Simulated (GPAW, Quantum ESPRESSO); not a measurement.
# XANES of SrMoO₃ at the O K edge

SrMoO₃ (space group Pm3̄m, No. 221); a = 4.081 Å. Nearest to the absorbing atom are two Mo at 2.04 Å. The O K edge was computed with LDA in GPAW, from dipole transitions into the empty bands. One of the 10 atoms of the repeated cell carries a core hole, and the excited electron sits in the lowest empty state. Each line is drawn as a Gaussian of 0.9 eV full width that widens to 3.5 eV at 25 eV.

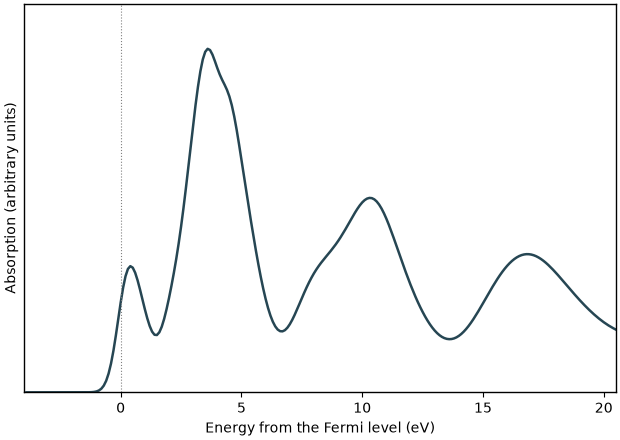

**Which states does this edge probe?** Since the electron starts in a 1s level, only empty states of p character at the O atom show.

**At what energy does the absorption peak in the range shown?** 3.6 eV above the Fermi level.

**At what energy does the curve first reach half of its greatest height?** At about 2.5 eV.

**Where does the second highest maximum lie, and how high is it beside the highest?** At 10.3 eV, with 57 % of the height.

Only 5.8 Å part a hole from its images, so a larger cell could change the shape somewhat. The cell comes from a calculation, not from diffraction.

Wall times of the underlying runs (LDA, SrMoO3), all on 4 MPI ranks of Arm Neoverse V2, shared host:

| program | run | atoms | k-mesh | cutoff | spectrum's k-mesh | empty bands | core hole | wall time |
| --- | --- | --- | --- | --- | --- | --- | --- | --- |
| Quantum ESPRESSO's pw.x | SCF | 5 | 7×7×7 | 50 Ry | – | – | – | 21 s |
| GPAW | core-level spectrum | 10 | 6×6×6 | 500 eV | 8×8×8 | 94 | XCH | – |

[This study's Quantum ESPRESSO runs used version 7.5.]
